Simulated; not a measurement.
**Ca (Fm-3m): phonon-mediated transition temperature**

Wanted: λ, ω_log and Tc of Ca (Fm-3m). The cell shown first is a relaxed one, from steps not shown here.

Main program and level: unnamed code; DFT PBE, scalar-relativistic, plane waves, PseudoDojo norm-conserving pseudopotentials, in the first sound run; inputs show where later runs differ.

## 1. The cell after earlier relaxation steps

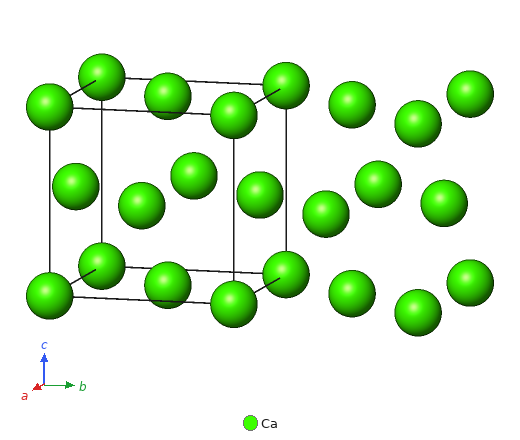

Start, viewed slightly off an axis; calcium green. 1×2×1 cells are drawn. This picture shows the conventional cell, with its axes. Some periodic images of atoms are drawn too.

## 2. Resistivity: PseudoDojo files

The run that gives the couplings also evaluates McMillan's and Allen and Dynes's formulas and, where asked, the Eliashberg equations, over a range of μ*.

input.yaml reads:

```yaml
crystal:
  lattice:
    - [0.0, 2.7617566633, 2.7617566633]
    - [2.7617566633, 0.0, 2.7617566633]
    - [2.7617566633, 2.7617566633, 0.0]
  atoms:
    - { symbol: Ca, position: [0.0, 0.0, 0.0] }
kpoints:
  mp_grid: { grid: [8, 8, 8] }
hamiltonian:
  xc: pbe
  pseudopotentials: { kind: nc, accuracy: standard }
scf:
  occupations: { method: methfessel_paxton, width: 0.2 }
output:
  eigenvalues: true
phonons:
  method: dfpt
  qmesh: [2, 2, 2]
  temperatures: { t_max: 1000, t_step: 50 }
  qpath:
    path:
      - [[0.0, 0.0, 0.0], [0.5, 0.0, 0.5], [0.625, 0.25, 0.625]]
      - [[0.375, 0.375, 0.75], [0.0, 0.0, 0.0], [0.5, 0.5, 0.5], [0.5, 0.25, 0.75], [0.5, 0.0, 0.5]]
    npoints: 10
  electrical_resistivity:
    mesh: [12, 12, 12]
    temperatures: [20.0, 50.0, 80.0, 100.0, 150.0, 200.0, 273.0, 300.0, 400.0, 500.0, 600.0, 800.0]
  superconductivity: { mesh: [12, 12, 12], eliashberg_equations: false }
```

Run with:

```bash
dft run input.yaml --threads 4 --pin off --max-ram 10240MiB --backend cpu --events-out ev --progress --plain --runs-dir out
```

Numbers of over 12 decimals in the logs are rounded to 6 here.

The program printed:

```text
Engine: dft, aarch64-unknown-linux-gnu
Pseudopotentials: kind: nc
Pseudopotential: Ca, nc, valence charge 10, recommended cutoff 925.187132 eV (normal), Ca.nc.paw (PseudoDojo's, or run here from an input of PseudoDojo's; its table is named by hamiltonian.pseudopotentials.accuracy)
Functional definition: PBE
  parameter kappa = 0.804
  parameter beta = 0.066725
  exchange = pbe_x(kappa = kappa, mu = beta*pi^2/3)
  correlation = pbe_c(beta = beta)
Crystal: 1 atoms, lattice volume = 42.129 Å³
Basis set: ecut = 925.187132 eV, 2733 PW (Γ), exchange–correlation on 80×80×80 points (8 copies of the dense FFT grid, shifted against one another)
Bands: 9, of which v1, the nominal top of the filled ones, is band 5 counted from 1 (4 counted from 0)
Symmetry: 48 space group operations
k-points: 29 of 512
Non-local potential: Ca, projectors of the file, l = 0: 2, l = 1: 2, l = 2: 2
Initial density: superposition of atomic densities (chi_scale 0.1, normalization cell)
Initial wavefunctions: pseudopotential atomic-orbital guess
Functional: x = pbe(κ = 0.804, μ = 0.219515), c = pbe(β = 0.066725)
SCF iter   1: F=—  HF=-1053.411538 eV  |F-HF|=—  |Δ(HF+E_count)|=         —  Δρ=7.32e-3  dr2=1.94e-2  ethr=3.10e-3  ⟨swp⟩=6.5  Hψ=2410  notcnv=0
preconditioner: auto → none  [metal: Δε(μ)=0.092 eV  Ē_g=3.478 eV  σ=0.200 eV  W_gap=0.38  n_scr=8 (ndim 8)  ℏωp=8.1 eV  f_vac=0.000  D(μ)=1.45/eV (n_scr^D=14)  sad-step TF]
SCF iter   2: F=—  HF=-1053.414412 eV  |F-HF|=—  |Δ(HF+E_count)|=   2.87e-3  S|Δr|=    0.00e0  Δρ=4.59e-3  dr2=8.41e-3  ethr=1.94e-4  ⟨swp⟩=1.1  Hψ=496  notcnv=0
SCF iter   3: F=—  HF=-1053.417056 eV  |F-HF|=—  |Δ(HF+E_count)|=   2.64e-3  S|Δr|=    0.00e0  Δρ=6.94e-4  dr2=1.44e-4  ethr=8.41e-5  ⟨swp⟩=1.9  Hψ=290  notcnv=0
SCF iter   4: F=—  HF=-1053.417024 eV  |F-HF|=—  |Δ(HF+E_count)|=   3.15e-5  S|Δr|=    0.00e0  Δρ=1.80e-4  dr2=3.99e-6  ethr=1.44e-6  ⟨swp⟩=2.0  Hψ=396  notcnv=0
SCF iter   5: F=—  HF=-1053.417026 eV  |F-HF|=—  |Δ(HF+E_count)|=   1.76e-6  S|Δr|=    0.00e0  Δρ=1.52e-5  dr2=6.34e-8  ethr=3.99e-8  ⟨swp⟩=2.0  Hψ=298  notcnv=0
SCF iter   6: F=—  HF=-1053.417026 eV  |F-HF|=—  |Δ(HF+E_count)|=   2.40e-7  S|Δr|=    0.00e0  Δρ=6.84e-6  dr2=9.69e-9  ethr=6.34e-10  ⟨swp⟩=1.6  Hψ=300  notcnv=0
SCF iter   7: F=—  HF=-1053.417026 eV  |F-HF|=—  |Δ(HF+E_count)|=  2.73e-10  S|Δr|=    0.00e0  Δρ=6.03e-7  dr2=3.60e-11  ethr=9.69e-11  ⟨swp⟩=2.0  Hψ=402  notcnv=0
SCF iter   8: F=-1053.417026 eV  HF=-1053.417026 eV  |F-HF|=2.27e-13  |Δ(HF+E_count)|=  2.05e-12  S|Δr|=    0.00e0  Δρ=1.68e-7  dr2=2.18e-12  ethr=1.00e-12  ⟨swp⟩=6.0  Hψ=1098  notcnv=0
SCF 1 converged in 8 iterations: F = -1053.417026 eV  dr2 = 2.18e-12
NSCF: frozen V_eff on 29 k-points
NSCF: frozen V_eff on 59 k-points
DFPT response loops at q = (0, 0, 0) (fractional): preconditioner auto → Kerker (q_TF=auto, 2.147 Å⁻¹) (partly filled bands, converged f_vac=0.000); β = 1.00, the filter's whole step (`scf.mixing.beta` (0.50) is not read by the response loops under this deck's `scf.mixing.preconditioner`; to damp them name `kerker` or `kerker_dos`, under which they read `scf.mixing.beta`, and type it under 1.00, their step now; both keys bind the ground state too); Broyden in place of MSR1
NSCF: frozen V_eff on 300 k-points
DFPT response loops at q = (0, 0, -0.5) (fractional): mixed as the last ones told, above
NSCF: frozen V_eff on 190 k-points
DFPT response loops at q = (0, -0.5, -0.5) (fractional): mixed as the last ones told, above
SCF iter   1: F=—  HF=-1053.411538 eV  |F-HF|=—  |Δ(HF+E_count)|=         —  Δρ=7.32e-3  dr2=1.94e-2  ethr=3.10e-3  ⟨swp⟩=6.5  Hψ=2410  notcnv=0
SCF iter   2: F=—  HF=-1053.414412 eV  |F-HF|=—  |Δ(HF+E_count)|=   2.87e-3  S|Δr|=    0.00e0  Δρ=4.59e-3  dr2=8.41e-3  ethr=1.94e-4  ⟨swp⟩=1.1  Hψ=496  notcnv=0
SCF iter   3: F=—  HF=-1053.417056 eV  |F-HF|=—  |Δ(HF+E_count)|=   2.64e-3  S|Δr|=    0.00e0  Δρ=6.94e-4  dr2=1.44e-4  ethr=8.41e-5  ⟨swp⟩=1.9  Hψ=290  notcnv=0
SCF iter   4: F=—  HF=-1053.417024 eV  |F-HF|=—  |Δ(HF+E_count)|=   3.15e-5  S|Δr|=    0.00e0  Δρ=1.80e-4  dr2=3.99e-6  ethr=1.44e-6  ⟨swp⟩=2.0  Hψ=396  notcnv=0
SCF iter   5: F=—  HF=-1053.417026 eV  |F-HF|=—  |Δ(HF+E_count)|=   1.76e-6  S|Δr|=    0.00e0  Δρ=1.52e-5  dr2=6.34e-8  ethr=3.99e-8  ⟨swp⟩=2.0  Hψ=298  notcnv=0
SCF iter   6: F=—  HF=-1053.417026 eV  |F-HF|=—  |Δ(HF+E_count)|=   2.40e-7  S|Δr|=    0.00e0  Δρ=6.84e-6  dr2=9.69e-9  ethr=6.34e-10  ⟨swp⟩=1.6  Hψ=300  notcnv=0
SCF iter   7: F=—  HF=-1053.417026 eV  |F-HF|=—  |Δ(HF+E_count)|=  2.73e-10  S|Δr|=    0.00e0  Δρ=6.03e-7  dr2=3.60e-11  ethr=9.69e-11  ⟨swp⟩=2.0  Hψ=402  notcnv=0
SCF iter   8: F=-1053.417026 eV  HF=-1053.417026 eV  |F-HF|=0.00e0  |Δ(HF+E_count)|=  2.05e-12  S|Δr|=    0.00e0  Δρ=1.68e-7  dr2=2.15e-12  ethr=1.00e-12  ⟨swp⟩=3.0  Hψ=626  notcnv=0
SCF 2 converged in 8 iterations: F = -1053.417026 eV  dr2 = 2.15e-12
NSCF: frozen V_eff on 72 k-points
SCF converged after 8 iterations
Stability not checked: this state was not tested for a lower state beside it, because cold or Methfessel-Paxton smearing, or corrected tetrahedra, fill the levels in a way that the test cannot read (fill_not_monotonic; see scf.lower_state_search)
Free energy (F): -1053.417026 eV
Harris-Foulkes:  -1053.417026 eV  (|F-HF|=2.27e-13)
Internal energy: -1053.412960 eV  (E = F + TS)
E sigma→0 (E₀):  -1053.416010 eV
Entropy (-TS):   -0.004067 eV (-4.067 meV/atom)
Fermi energy:    4.982597 eV
--- Per-component energies (eV) ---
  E_band       = -174.498679
  E_kinetic    = 358.703241
  E_local      = -976.245929  (includes V_loc(G=0)·N_el)
  E_nonlocal   = 90.051723
  E_hartree    = 270.101252
  E_xc         = -198.392857
  E_vxc        = -187.210198  (∫ρ·V_xc dr)
  E_ewald      = -597.630390
  E_smearing   = -0.004067  (= −TS)
  E_closure    = -0.000000  (closes the sum)
  Σ components = -1053.417026   (vs F -1053.417026, Δ=0.00e0)
--- Band table (eV; the first three rows and the last of 29) ---
  k-point 0: bands = ["-37.0127", "-17.9229", "-17.9229", "-17.9229", "0.9995", "7.3602", "7.3602", "7.3602", "8.4286"]
  k-point 1: bands = ["-37.0107", "-17.9434", "-17.9257", "-17.9257", "1.2647", "7.0850", "7.4505", "7.4505", "8.3565"]
  k-point 2: bands = ["-37.0058", "-17.9926", "-17.9325", "-17.9325", "2.0187", "6.4416", "7.4942", "7.4942", "8.4387"]
  k-point 28: bands = ["-36.9946", "-18.0134", "-18.0134", "-17.9747", "5.2226", "5.7194", "5.7194", "7.5882", "9.2971"]
--- Phonons (Γ-DFPT): 1 representative perturbation + reference (Σ response iterations 4) ---
  ASR residual: 2.825e-4 → 0.000e0 eV/Å²; symmetrization residual: 1.626e-19 eV/Å²
  ASR residual per site (eV/Å²): 2.82e-4
[...]
100.00      2.4352e0              no      2.4352e0      2.4352e0      2.4352e0        2.6360e0          2.5919e0
    150.00      4.0739e0              no      4.0739e0      4.0739e0      4.0739e0        4.3323e0          4.3867e0
    200.00      5.5910e0              no      5.5910e0      5.5910e0      5.5910e0        5.9348e0          6.0487e0
    273.00      7.6695e0              no      7.6695e0      7.6695e0      7.6695e0        8.1656e0          8.3308e0
    300.00      8.4113e0              no      8.4113e0      8.4113e0      8.4113e0        8.9686e0          9.1447e0
    400.00      1.1071e1              no      1.1071e1      1.1071e1      1.1071e1        1.1874e1          1.2077e1
    500.00      1.3615e1              no      1.3615e1      1.3615e1      1.3615e1        1.4700e1          1.4902e1
    600.00      1.6046e1              no      1.6046e1      1.6046e1      1.6046e1        1.7467e1          1.7630e1
    800.00      2.0572e1              no      2.0572e1      2.0572e1      2.0572e1        2.2911e1          2.2818e1
  mean free path at 20 K (of a tensor a third of its trace): 3659 nm by what each carries, 2765 by the Fermi surface alone
  Hall coefficient in a weak field at 20 K (a third of the trace): -1.866e-10 m³/C (as a tensor it moves by 15.0 % between the two finest meshes); by each state's relaxation time: -3.065e-10 m³/C; by a constant relaxation time: -4.204e-10 m³/C
  mean free path at 50 K (of a tensor a third of its trace): 251 nm by what each carries, 199 by the Fermi surface alone
  Hall coefficient in a weak field at 50 K (a third of the trace): -3.528e-10 m³/C (as a tensor it moves by 3.5 % between the two finest meshes); by each state's relaxation time: -3.893e-10 m³/C; by a constant relaxation time: -3.975e-10 m³/C
  mean free path at 80 K (of a tensor a third of its trace): 96.1 nm by what each carries, 80.2 by the Fermi surface alone
  Hall coefficient in a weak field at 80 K (a third of the trace): -3.647e-10 m³/C (as a tensor it moves by 1.7 % between the two finest meshes); by each state's relaxation time: -3.970e-10 m³/C; by a constant relaxation time: -3.724e-10 m³/C
  mean free path at 100 K (of a tensor a third of its trace): 67.7 nm by what each carries, 57.2 by the Fermi surface alone
  Hall coefficient in a weak field at 100 K (a third of the trace): -3.546e-10 m³/C (as a tensor it moves by 2.1 % between the two finest meshes); by each state's relaxation time: -3.846e-10 m³/C; by a constant relaxation time: -3.565e-10 m³/C
  mean free path at 150 K (of a tensor a third of its trace): 40.1 nm by what each carries, 34.2 by the Fermi surface alone
  Hall coefficient in a weak field at 150 K (a third of the trace): -3.196e-10 m³/C (as a tensor it moves by 14.4 % between the two finest meshes); by each state's relaxation time: -3.433e-10 m³/C; by a constant relaxation time: -3.214e-10 m³/C
  mean free path at 200 K (of a tensor a third of its trace): 29.3 nm by what each carries, 24.9 by the Fermi surface alone
  Hall coefficient in a weak field at 200 K (a third of the trace): -2.864e-10 m³/C (as a tensor it moves by 26.1 % between the two finest meshes); by each state's relaxation time: -3.050e-10 m³/C; by a constant relaxation time: -2.938e-10 m³/C
  mean free path at 273 K (of a tensor a third of its trace): 21.6 nm by what each carries, 18.2 by the Fermi surface alone
  Hall coefficient in a weak field at 273 K (a third of the trace): -2.493e-10 m³/C (as a tensor it moves by 38.6 % between the two finest meshes); by each state's relaxation time: -2.632e-10 m³/C; by a constant relaxation time: -2.649e-10 m³/C
  mean free path at 300 K (of a tensor a third of its trace): 19.8 nm by what each carries, 16.6 by the Fermi surface alone
  Hall coefficient in a weak field at 300 K (a third of the trace): -2.387e-10 m³/C (as a tensor it moves by 41.9 % between the two finest meshes); by each state's relaxation time: -2.515e-10 m³/C; by a constant relaxation time: -2.569e-10 m³/C
  mean free path at 400 K (of a tensor a third of its trace): 15.3 nm by what each carries, 12.6 by the Fermi surface alone
  Hall coefficient in a weak field at 400 K (a third of the trace): -2.100e-10 m³/C (as a tensor it moves by 49.4 % between the two finest meshes); by each state's relaxation time: (none: it, or that of a finer mesh, parts from a neighbouring mesh's by over half of the finer one's); by a constant relaxation time: -2.352e-10 m³/C
  mean free path at 500 K (of a tensor a third of its trace): 12.7 nm by what each carries, 10.2 by the Fermi surface alone
  mean free path at 600 K (of a tensor a third of its trace): 11.0 nm by what each carries, 8.69 by the Fermi surface alone
  mean free path at 800 K (of a tensor a third of its trace): 9.04 nm by what each carries, 6.78 by the Fermi surface alone
  the resistivity times a path that all electrons share, by the Fermi surface of the deck's mesh alone (a third of the trace): 1.394e-15 Ω·m²
  not converged in the mesh (λ; λ_tr; the resistivity at 50 K by 40.85 %; the resistivity at 80 K by 44.50 %; the resistivity at 100 K by 45.05 %; the resistivity at 150 K by 45.58 %; the resistivity at 200 K by 45.87 %; the resistivity at 273 K by 45.76 %; the resistivity at 300 K by 45.48 %; the resistivity at 400 K by 43.66 %; the resistivity at 500 K by 41.51 %; the resistivity at 600 K by 39.17 %; the resistivit [...]
  vibrations of 8 cells: unjudged by the run; compare a larger repeat
  the changes of the potential over all sites missed a rigid shift's by 0.00 % (the site terms' by 0.00 %)
  between the force constants' wavevectors the phonons are obtained by Fourier interpolation alone: along a vector of fewer than three repeats the shortest translation of the supercell is 7.811 Å, and under 9.764 Å the phonon self-energy is left out by default: enlarge phonons.supercell (under dfpt, phonons.qmesh)
--- Superconductivity: potentials and phonons of a 2×2×2 supercell ---
  pairing by harmonic phonons, in the closed forms alone; spin fluctuations are left out, and so is spin–orbit coupling
           mesh         λ    ħω_log (meV)  μ* declared at (meV)
       12×12×12    0.1404          12.237               14.226
          6×6×6    0.1251          13.192               14.545
          3×3×3    0.1145          14.608               15.482
  λ by the species' shares of the modes' patterns: Ca 0.1404
  transition temperature on the deck's mesh (K), isotropic and anisotropic, restricted to the Fermi surface (FSR) and over the full bandwidth (FBW), and the last with the density of states resolved in a narrower window:
        μ*   McMillan   Allen–Dynes      iso. FSR      iso. FBW    aniso. FSR    aniso. FBW  narrow window
      0.08      0.000         0.000             -             -             -             -              -
      0.10      0.000         0.000             -             -             -             -              -
      0.12      0.000         0.000             -             -             -             -              -
      0.13          -             -             -             -             -             -              -
      0.14          -             -             -             -             -             -              -
      0.16          -             -             -             -             -             -              -
      0.20          -             -             -             -             -             -              -
  not judged without the Eliashberg equations: between neighbouring meshes, the two finest first, λ moves by 10.89 % and 8.49 %
  vibrations of 8 cells: unjudged by the run; compare a larger repeat
  the changes of the potential over all sites missed a rigid shift's by 0.00 % (the site terms' by 0.00 %)
  between the force constants' wavevectors the phonons are obtained by Fourier interpolation alone: along a vector of fewer than three repeats the shortest translation of the supercell is 7.811 Å, and under 9.764 Å the phonon self-energy is left out by default: enlarge phonons.supercell (under dfpt, phonons.qmesh)
```

Run time: 17 s. Hardware: 4 threads of Arm Neoverse V2, shared host; peak memory 0.87 GiB.

This step gave:

```
volume per atom                                                                : 42.13 Å³
metallic on mesh                                                               : yes
gap on the k-mesh                                                              : 0 eV
zero point energy                                                              : 0.02071 eV/cell
share of imaginary modes in the plain interpolation between solved wavevectors : 0
highest frequency, solved or plainly interpolated                              : 165.9 cm⁻¹
Debye temperature (second moment)                                              : 214 K
resistivity at 300 K                                                           : 8.411 μΩ cm
coupling constant λ                                                            : 0.1404
density of states at the Fermi level                                           : 0.7308 states/eV a spin and cell
log mean phonon energy ħω_log                                                  : 12.24 meV
transport coupling constant λ_tr                                               : 0.1309, 0.1309, 0.1309 (xx, yy, zz)
Drude plasma energy                                                            : 4.059, 4.059, 4.059 eV (xx, yy, zz)
resistivity times mean free path                                               : 13.94, 13.94, 13.94 × 10⁻¹⁶ Ω m² (xx, yy, zz)
second-moment phonon energy ħω₂                                                : 14.23 meV
coupling λ by branch                                                           : 0.0299, 0.0219, 0.0885 (branches by rank of frequency)
```

An empty cell: under 1 mK by a formula, or no transition down to the floor of the Eliashberg search. Transition temperatures:

| μ* | McMillan Tc (K) | Allen–Dynes Tc (K) |
| --- | --- | --- |
| 0.08 | - | - |
| 0.1 | - | - |
| 0.12 | - | - |
| 0.13 | - | - |
| 0.14 | - | - |
| 0.16 | - | - |
| 0.2 | - | - |

(Continued in part 2 of 2.)

[Logs are printed without paths, hosts, clocks, repeated set-up lines and the standing remarks that a program may print on its own settings, such as how far it seeks lower states.]

[Hosts, paths, dates, database ids (printed as entryN), source tags and the programs' standing remarks are cut or masked in the printed files.]
